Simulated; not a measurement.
# N_i (4-fold void) (−2) in a 54-atom cell of AlN (F-43m), part 2 of 2

Wanted: the geometry of N_i (4-fold void) at charge −2 in AlN (F-43m), and the states that it brings. We take a cell of 54 host atoms with 1 N put in.

Plane-wave PAW DFT, r2SCAN and PBEsol; relaxation and single points of a defect supercell at fixed charge in a uniform background.

So far: Set-up; Relaxation, r2SCAN.

**2. Relaxation, r2SCAN (continued)**

Level of this step: plane-wave PAW DFT, r2SCAN; relaxation of all atoms of a defect supercell at fixed charge in a uniform background; PAW set soft_1.

Step by step:

```
step  energy less that of the first step (eV)  largest force component (eV/Å)
   1                                   0.0000                          5.6038
   2                                  -3.7374                          3.4076
   3                                  -4.8148                          2.1446
   4                                  -5.1486                          0.2356
   5                                  -5.1628                          0.0874
   6                                  -5.1633                          0.0764
   7                                  -4.9411                          0.7073
   8                                  -5.1655                          0.0301
   9                                  -5.1656                          0.0100
```

Relaxation step 7 was tried and not accepted.

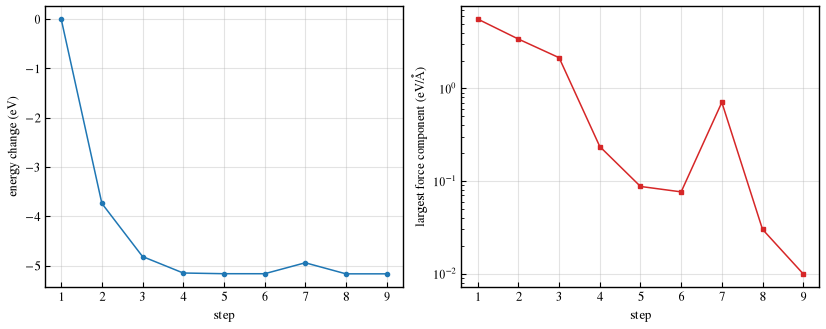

Energy and largest force along the relaxation.

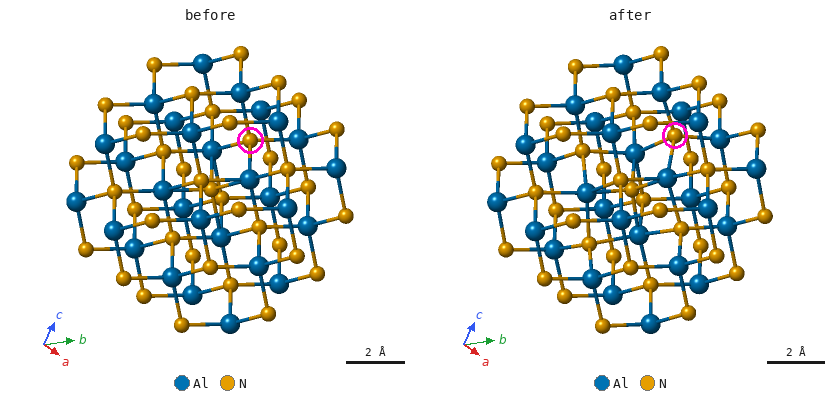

Before and after: the atoms that start within 5 Å of the centre. N4, which moves most, is ringed if it is among them.

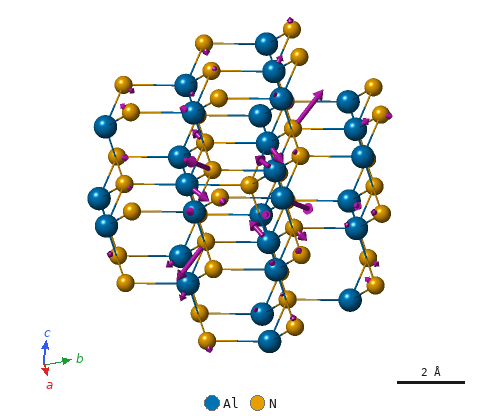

Displacements in the relaxation from the typed sites near the centre, exaggerated, the mean shift taken out; the longest in the cell stands for 0.24 Å.

The atoms that moved most (Å, from the sites as typed, ahead of the random displacement, the mean shift of all atoms taken out):

```
atom      dx      dy      dz  length
  N4   0.244  -0.002   0.000   0.244
 N34  -0.002   0.244   0.000   0.244
  N2   0.004  -0.241   0.004   0.241
 N32  -0.240   0.004   0.004   0.240
Al21  -0.018  -0.018  -0.129   0.131
Al19   0.014   0.014  -0.129   0.131
Al33   0.010  -0.013   0.124   0.125
 Al3  -0.013   0.010   0.124   0.125
```

The largest force component ends at 0.0100 eV/Å, within the tolerance of 0.02 eV/Å. The energy fell by 5.17 eV, counted from the randomly displaced start.

Neighbours of N55 at the end:

```
atom  distance (Å)
Al21         1.802
 Al3         1.805
Al33         1.806
Al19         1.810
 N16         2.255
 N20         2.270
 N32         2.426
  N2         2.427
 N34         2.427
  N4         2.427
```

**3. Levels and charges at this geometry**

Defect states can disperse in a cell of this size, so the energy is taken again at a 2×2×2 shifted mesh, on the relaxed structure. This run also reports how far each state near the gap is spread, and the spin density at the nuclei.

The sampling is now a 2×2×2 shifted mesh.

Contents of qm2_M1.point/input.yaml:

```yaml
crystal:
  checkpoint: "../qm2_M1.relax.run"
  host: checkpoint
total_charge: -2
basis:
  ecutwfc: 500
  xc_grid: 2
hamiltonian:
  xc: r2scan
  pseudopotentials: { kind: paw, paw: { folder: soft_1 } }
kpoints:
  mp_grid: { grid: [2, 2, 2], shift: [0.5, 0.5, 0.5] }
magnetization:
  spin_polarized: true
  initial_magnetization: 1
  spin_locking: { lock_magnetization: hard }
scf:
  occupations: { method: fermi_dirac, width: 0.01 }
  max_iter: 100
output:
  forces: true
  eigenvalues: true
  charged_corrections:
    epsilon: 4.64
    static_epsilon: 8.51
    defect_position: [0.25, 0.916667, 0.25]
  eigenstates: { localisation: true }
  populations: true
  efg: {}
  band_densities: [{ bands: [v1, v1] }, { bands: [c1, c1] }]
  write_density: true
  write_potential: true
  volumetric_format: npy
checkpoint:
  read: "../qm2_M1.relax.run"
  write: "../qm2_M1.point.run"
  compress: false
  write_wavefunctions: false
  write_every: 100000
```

Launch:

```bash
dft run input.yaml --threads 4 --pin off --max-ram 7536MiB --backend cpu --events-out ev --progress --plain --runs-dir out
```

Numbers of over 12 decimals in the logs are rounded to 6 here.

What it wrote:

```text
[...]
crystal.checkpoint: the structure is that of <dir>, a `relax` run, at its step 9: its result, under r2scan at a charge of -2 e; 55 atoms read, 0 with a starting moment; crystal.structure_sha256 for this input is
[...]
Crystal: 55 atoms, lattice volume = 563.102 Å³
Basis set: ecut = 500 eV, 14331 PW (Γ), exchange–correlation on 144×144×144 points (8 copies of the dense FFT grid, shifted against one another)
Bands: 167, of which v1, the nominal top of the filled ones, is band 112 counted from 1 (111 counted from 0)
Symmetry: 1 space group operations
[...]
k-points: 4 of 8 (time reversal used)
[...]
Stability of the state it starts from, as read at its close in the collinear treatment: not read, because the mixer in use, unlike msr1, does not test its closes by its own steps (another_mixer); its run was given moments
Starting moments: Σ|m| = 1 μB on 55 of 55 sites; this step starts from the density that it was given
[...]
SCF iter   9: F=-25427.441175 eV  HF=-25427.441175 eV  |F-HF|=1.31e-9  |Δ(HF+E_count)|=   3.25e-8  Δρ=1.67e-6 (↑1.67e-6 ↓1.67e-6)  dr2=4.62e-8  dr2_τ=5.21e-10  dr2_m=3.60e-10  M=1.000 μB ∫|m|=1.149 μB  ethr=4.48e-11  ⟨swp⟩=21.2  Hψ=9477  notcnv=0
SCF 1 converged in 9 iterations: F = -25427.441175 eV  dr2 = 4.62e-8
[...]
this state was not tested for a lower state beside it, because the mixer in use, unlike msr1, does not test its closes by its own steps (another_mixer; see scf.mixing.algorithm and scf.lower_state_search)
SCF converged after 9 iterations
Magnetization: 1.0000 μB (112.0000 up, 111.0000 down)
Absolute magnetization: 1.1512 μB (∫|ρ↑−ρ↓|, with the PAW one-centre terms)
[...]
Per-site moments (μB) at R_I (Å): [(5.639200332510834e-5, 0.742486), (-0.000770112, 0.739801), (0.00230622, 0.744747), [... 52 left out ...]
Free energy (F): -25427.441175 eV
[...]
Internal energy: -25427.441175 eV  (E = F + TS)
E sigma→0 (E₀):  -25427.441175 eV
Fermi energy:    9.564387 (↑ 9.973530, ↓ 9.564385) eV
[...]
--- Forces (eV/Å), atoms counted from 1 ---
  atom   1  Al     0.02229035     0.05501774     0.02040562
  atom   2  N     -0.06045436    -0.06221468    -0.08042230
  atom   3  Al    -0.01353095     0.07619293     0.06961435
  atom   4  N     -0.02767904    -0.00948066     0.00670163
  [... 11 atoms left out ...]
  atom  16  N     -0.07014594    -0.07250954    -0.10501758
  [... 2 atoms left out ...]
  atom  19  Al     0.07589797     0.06955805    -0.03515479
  atom  20  N      0.00759858     0.00819610     0.03609732
  atom  21  Al     0.01944091     0.01206670    -0.02019258
  [... 11 atoms left out ...]
  atom  33  Al     0.07479373    -0.01278711     0.06528138
  atom  34  N     -0.00786233    -0.02130723     0.00519879
  [... 20 atoms left out ...]
  atom  55  N     -0.04955653    -0.05241086    -0.00196893
  max |Σ_I F_I| component: 1.00e-2 eV/Å
--- PAW observables at the nuclei: V_zz in 10²¹ V/m², potentials from the cell's mean, atoms counted from 1 ---
  [... 2 lines on atoms farther from the defect left out ...]
  atom   2  N  V_zz =    -2.434187   η = 0.3252   by run symmetry: allowed
            electrostatic potential = -517.597854 V   contact ρ = 1411.494908 e/Å³   contact ρ_s (e/Å³): all electrons -0.036099, valence -0.035622
  atom   3  Al V_zz =    -3.867393   η = 0.3510   by run symmetry: allowed
[...]
atom   4  N  V_zz =    -2.429421   η = 0.3390   by run symmetry: allowed
[...]
atom  16  N  V_zz =    -0.571540   η = 0.8744   by run symmetry: allowed
[...]
atom  19  Al V_zz =    -3.698048   η = 0.4000   by run symmetry: allowed
[...]
atom  20  N  V_zz =    -0.494651   η = 0.6944   by run symmetry: allowed
[...]
atom  21  Al V_zz =    -3.880261   η = 0.3491   by run symmetry: allowed
[...]
atom  33  Al V_zz =    -3.854437   η = 0.3520   by run symmetry: allowed
[...]
atom  34  N  V_zz =    -2.430139   η = 0.3374   by run symmetry: allowed
[...]
atom  55  N  V_zz =   +10.080135   η = 0.0041   by run symmetry: allowed
[...]
--- Charged-cell corrections in eV (Makov–Payne, q = -2.000 e, ε = 4.640 of the electrons, 8.510 with the ions) ---
[...]
E_corr1          = +2.170906  (monopole, q²α_M/2εL)
  F Makov-Payne    = n/a  (the rows are of the electrons' constant alone; dft place-levels tells what screens the charge)
[...]
--- Band table (eV; the first three rows and the last of 8) ---
[...]
[... further k-points left out ...]
--- Löwdin populations: 55 sites ---
  site symbol       q [e]    m [muB]
     0     Al      1.9128    -0.0002
     1      N      6.0673    -0.0005
     2     Al      1.8941    -0.0110
     3      N      6.0671    -0.0006
  [... 11 atoms left out ...]
    15      N      5.9982     0.1785
  [... 2 atoms left out ...]
    18     Al      1.8936    -0.0103
    19      N      6.0028     0.1698
    20     Al      1.8939    -0.0108
  [... 11 atoms left out ...]
    32     Al      1.8940    -0.0109
    33      N      6.0672    -0.0006
  [... 20 atoms left out ...]
    54      N      5.9902     0.6215
  spilling = 0.008498 (of n_electrons = 223.000000)
--- Band densities, each state counted as filled ---
  window                                       electrons  max residual (eV)  cut levels
  bands: [v1, v1]                    1.000000 + 1.000000             2.1e-4           0
  bands: [c1, c1]                    1.000000 + 1.000000             1.7e-4           0
```

The job ended after 1.7 min (4 threads of Intel Xeon Platinum 8259CL at 2.50GHz (Skylake/Cascade Lake), shared host; peak memory 3 GiB).

Reading the cycles: dr2 is the Hartree energy of the density residual (eV), the measure of convergence; HF is the Harris–Foulkes estimate of the energy, which meets the free energy F at convergence.

Under r2SCAN at a 2×2×2 shifted mesh the largest force component on this structure is 0.11 eV/Å, so it isn't at rest in these settings.

States next to the filling edge at the first k-point, on the run's own zero (eigenstates.tsv). The participation number counts the atoms that a state is spread over, of 55; bands count from 0.

```
spin  band  energy (eV)  occupation  participation  largest share on  share
down   105        6.710        1.00           13.9               N34   0.14
down   106        6.718        1.00           13.7               N20   0.19
down   107        6.950        1.00           14.1               N24   0.15
down   108        6.957        1.00           15.8               N40   0.13
down   109        8.579        1.00            4.9               N55   0.42
down   110        8.669        1.00            5.3               N55   0.39
down   111       10.357        0.00            4.3               N55   0.44
down   112       11.854        0.00           45.5              Al13   0.03
down   113       12.006        0.00           50.5              Al13   0.03
down   114       12.018        0.00           49.6              Al13   0.03
down   115       12.215        0.00           51.9               N48   0.03
  up   106        6.708        1.00           13.3                N4   0.13
  up   107        6.917        1.00           12.5               N24   0.17
  up   108        6.936        1.00           16.5               N40   0.13
  up   109        8.363        1.00            5.1               N55   0.40
  up   110        8.482        1.00            5.7               N55   0.37
  up   111        8.618        1.00            4.7               N55   0.38
  up   112       11.850        0.00           45.5              Al13   0.03
  up   113       11.963        0.00           50.2              Al13   0.03
  up   114       12.015        0.00           49.6              Al13   0.03
  up   115       12.201        0.00           51.8               N48   0.03
  up   116       12.718        0.00           48.8              Al23   0.04
```

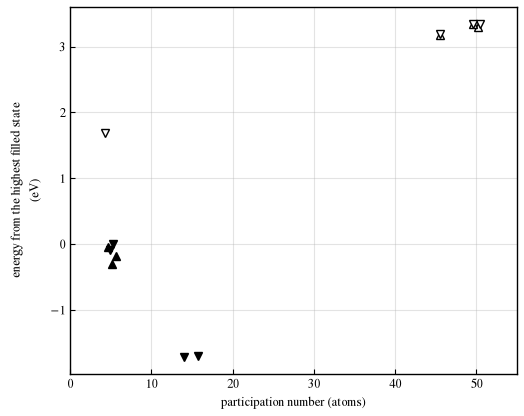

States next to the filling edge at the first k-point: energy against spread. Filled marks are occupied, open marks empty; triangles up and down are the spins.

Under r2SCAN at the first k-point of a 2×2×2 shifted mesh, the highest filled state is spin down, spread over 5 of 55 atoms, and the lowest empty one, 1.69 eV above it, is spin down, spread over 4 of 55 atoms.

Valence electrons by atom (Löwdin), nearest atoms first, with the excess over far atoms of the same element, which can also hold differences between inequivalent host sites (the log counts sites from 0):

```
atom  distance from the centre (Å)  electrons  excess
 N55                          0.01      5.990  -0.078
Al21                          1.79      1.894  -0.013
 Al3                          1.81      1.894  -0.013
Al33                          1.81      1.894  -0.013
Al19                          1.82      1.894  -0.013
 N16                          2.26      5.998  -0.070
 N20                          2.27      6.003  -0.065
  N4                          2.42      6.067  -0.001
```

The largest moments in the atoms' spheres: N55 0.45, N16 0.14, N20 0.13, N10 0.00, N52 0.00, N12 0.00 μB.

Contact couplings A = (2/3) μ0 ge μB gN μN ρs / (2S h), for each element's most abundant magnetic isotope:

```
atom  isotope  distance from the centre (Å)  contact spin density (e/Å³)  A (MHz)
 N16      14N                          2.26                        0.986     47.2
 N20      14N                          2.27                        0.942     45.1
 N55      14N                          0.01                        0.437     20.9
 Al3     27Al                          1.81                      -0.0770    -13.3
Al33     27Al                          1.81                      -0.0768    -13.3
Al21     27Al                          1.79                      -0.0717    -12.4
Al19     27Al                          1.82                      -0.0678    -11.7
Al17     27Al                          3.59                       0.0332      5.7
Al15     27Al                          3.60                       0.0325      5.6
Al37     27Al                          3.60                       0.0314      5.4
```

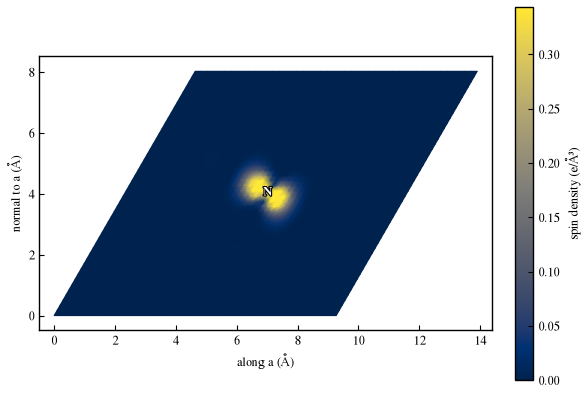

Spin density in the ac plane at fractional y = 0.917, through the centre, with atoms of N within 0.45 Å of it.

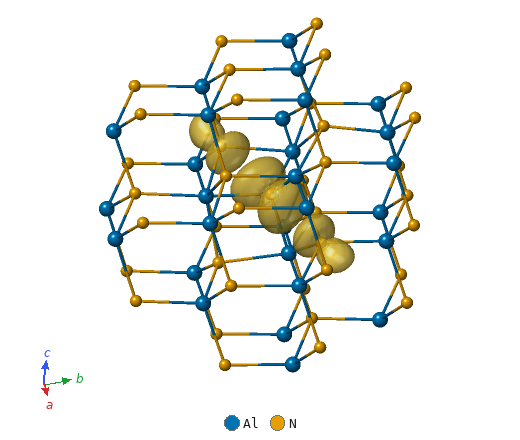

Surface of spin density = 0.036 e/Å³, which holds about 70 % of the integral of its size. Atoms within 5.5 Å of the centre are drawn.

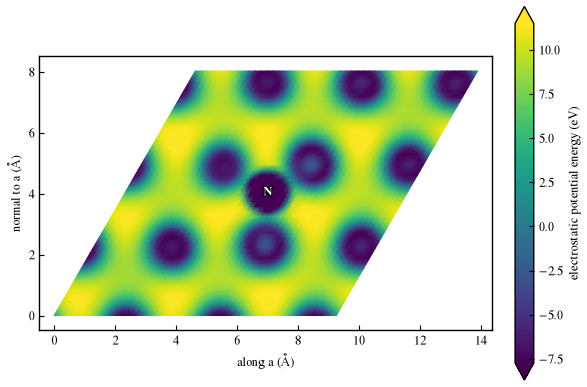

Electrostatic potential energy in the ac plane at fractional y = 0.917, through the centre, with atoms of N within 0.45 Å of it. With pseudopotentials it is smooth inside the atoms' cores, unlike the true potential.

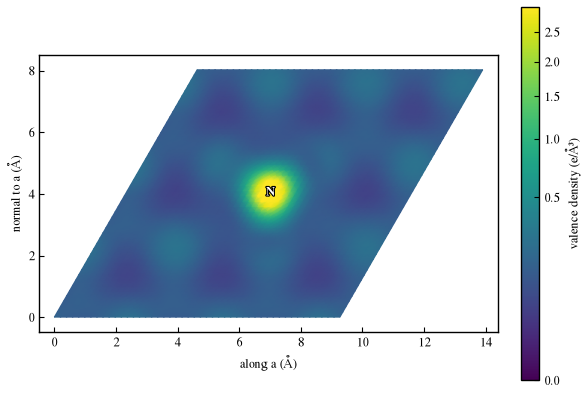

Valence density in the ac plane at fractional y = 0.917, through the centre, with atoms of N within 0.45 Å of it. It is the smooth field of the valence electrons, not physical close to the nuclei. The colour scale is stretched toward low values.

**4. Single point on the relaxed structure, PBEsol**

PBEsol on the same structure is run to see how far the result rests on the functional, though not on the errors that semilocal functionals share.

Contents of qm2_M1.pbesol/input.yaml:

```yaml
crystal:
  checkpoint: "../qm2_M1.relax.run"
  host: checkpoint
total_charge: -2
basis:
  ecutwfc: 420
  xc_grid: 2
hamiltonian:
  xc: pbesol
  pseudopotentials: { kind: paw, paw: { folder: soft_1 }, xc_functional: pbe }
kpoints:
  mp_grid: { grid: [2, 2, 2], shift: [0.5, 0.5, 0.5] }
magnetization:
  spin_polarized: true
  initial_magnetization: 1
  spin_locking: { lock_magnetization: hard }
scf:
  occupations: { method: fermi_dirac, width: 0.01 }
  max_iter: 100
output:
  forces: true
  eigenvalues: true
  charged_corrections:
    epsilon: 4.64
    static_epsilon: 8.51
    defect_position: [0.25, 0.916667, 0.25]
checkpoint:
  write: "../qm2_M1.pbesol.run"
  compress: false
  write_wavefunctions: false
  write_every: 100000
```

What it wrote:

```text
[...]
Crystal: 55 atoms, lattice volume = 563.102 Å³
Basis set: ecut = 420 eV, 10969 PW (Γ), exchange–correlation on 128×128×128 points (8 copies of the dense FFT grid, shifted against one another)
Bands: 167, of which v1, the nominal top of the filled ones, is band 112 counted from 1 (111 counted from 0)
Symmetry: 1 space group operations
[...]
k-points: 4 of 8 (time reversal used)
[...]
Starting moments: Σ|m| = 1 μB on 1 of 55 sites
[...]
SCF iter   1: F=—  HF=-24846.599477 eV  |F-HF|=—  |Δ(HF+E_count)|=         —  Δρ=6.27e-2 (↑6.20e-2 ↓6.27e-2)  dr2=1.07e2  dr2_m=3.05e-1  M=1.000 μB ∫|m|=1.069 μB  β_m=0.30  ethr=3.10e-3  ⟨swp⟩=5.5  Hψ=5444  notcnv=0  defer=231
[...]
--- Forces (eV/Å), atoms counted from 1 ---
  atom   1  Al    -0.03942778     0.02129269    -0.04449839
  atom   2  N     -0.06090379     0.04505356    -0.07637761
  atom   3  Al     0.13073704    -0.07342409    -0.03684566
  atom   4  N     -0.13004353    -0.00732471     0.00493998
  [... 11 atoms left out ...]
  atom  16  N     -0.06697192    -0.06929319     0.04873381
  [... 2 atoms left out ...]
  atom  19  Al    -0.07206435    -0.07815997     0.06853496
  atom  20  N      0.00656076     0.00699267    -0.10984429
  atom  21  Al     0.16447069     0.15742150     0.08751279
  [... 11 atoms left out ...]
  atom  33  Al    -0.07473246     0.13148823    -0.04107256
  atom  34  N     -0.00575913    -0.12395206     0.00339305
  [... 20 atoms left out ...]
  atom  55  N     -0.04763342    -0.05045893    -0.00907422
  max |Σ_I F_I| component: 5.09e-6 eV/Å
[...]
E_corr1          = +2.170906  (monopole, q²α_M/2εL)
[...]
--- Band table (eV; the first three rows and the last of 8) ---
[...]
[... further k-points left out ...]
[key lines of the parts left out:]
SCF converged after 11 iterations
Magnetization: 1.0000 μB (112.0000 up, 111.0000 down)
Free energy (F): -24813.446031 eV
Fermi energy:    9.317650 (↑ 9.800871, ↓ 9.288017) eV
```

It took 44 s on 4 threads; peak memory 2.2 GiB; 2.8 min of CPU time.

Under PBEsol at a 2×2×2 shifted mesh the largest force component on this structure is 0.16 eV/Å, so it isn't at rest in these settings. Filled and empty levels lie 0.85 eV apart.

The largest moments in the atoms' spheres: N55 0.40, N16 0.14, N20 0.13, N10 0.00, N12 0.00, N52 0.00 μB.

From the caveats of place-levels on the r2SCAN run of this state at a 2×2×2 shifted mesh, each cut to its opening words:

- charge −2 (1 μB): it parts from the run at its places by a charge that spreads by about 1.4 Å along one vector (1.3 Å or more is wide), by its potential at epsilon 4.64, taken [...]
- charge −2 (1 μB): its alignment with the host at atomic sites is doubtful: the mean over the far sites moves by +0.0934 eV from their farther parts to their nearer, more than [...]
- charge −2 (1 μB): its displacements don't fall off away from the defect: farther atoms stand 0.011 Å off the host's places
- charge −2 (1 μB): flagged: stability check not made

**5. Outcome**

| Item | Value |
| --- | --- |
| charge | −2 |
| total moment | 1.00 μB, locked in the input |
| energy gained in the first finished relaxation of this state as set up | 5.17 eV, from the start as set up |
| largest displacement from the places given at the start (r2SCAN) | 0.24 Å |
| neighbours of N55 (r2SCAN) | Al 1.80, Al 1.81, Al 1.81, Al 1.81, N 2.26, N 2.27 Å |
| highest filled state at the first k-point | spin down, spread over 5 of 55 atoms |
| lowest empty state at the first k-point | 1.69 eV above it, spin down, spread over 4 of 55 atoms |
| largest moment in an atom's sphere | 0.45 μB on N55 |
| largest contact hyperfine coupling | 47 MHz (14N, N16) |
| largest moment in an atom's sphere | 0.40 μB on N55 |

At charge −2 the cell relaxes by 5.17 eV from its start (a figure that depends in part on that start) in its first finished relaxation; after the last one (r2SCAN) atoms stand up to 0.24 Å from the places given at the start; at the first k-point the highest filled state is spread over 5 of 55 atoms and the lowest empty one lies 1.69 eV above it. place-levels (r2SCAN) holds charge −2 at 1 μB, and puts (−1/−2) at 4.05 eV and (−2/−3) at 4.34 eV (with band filling) above the valence top, with a gap of 3.92 eV. The energy fell by 5.166 eV from the randomly displaced start; against the sites as typed, N4 ends farthest off, by 0.24 Å, once the mean shift is taken out. Under r2SCAN at a 2×2×2 shifted mesh the largest force component on this structure is 0.11 eV/Å, so it isn't at rest in these settings. Against a neutral run at the same places, place-levels reads the difference in charge as wide (1.42 Å where it is widest against the cell, wide from 1.31 Å); the carrier so read can be that of either run. Limits: r2SCAN makes the gap too small and tends to spread out bound carriers; force components of up to 0.11 eV/Å remain in a run at the final settings.

[Logs are printed without paths, hosts, clocks, repeated set-up lines and the standing remarks that a program may print on its own settings, such as how far it seeks lower states.]

[Hosts, paths, dates, database ids (printed as entryN), source tags and the programs' standing remarks are cut or masked in the printed files.]

[A defect's name tells the site on which it was built; relaxed atoms can leave that site.]

[For some hosts the program warned that the k-mesh of the response run may be too coarse for force constants and the static dielectric constant; such warnings are not shown here.]
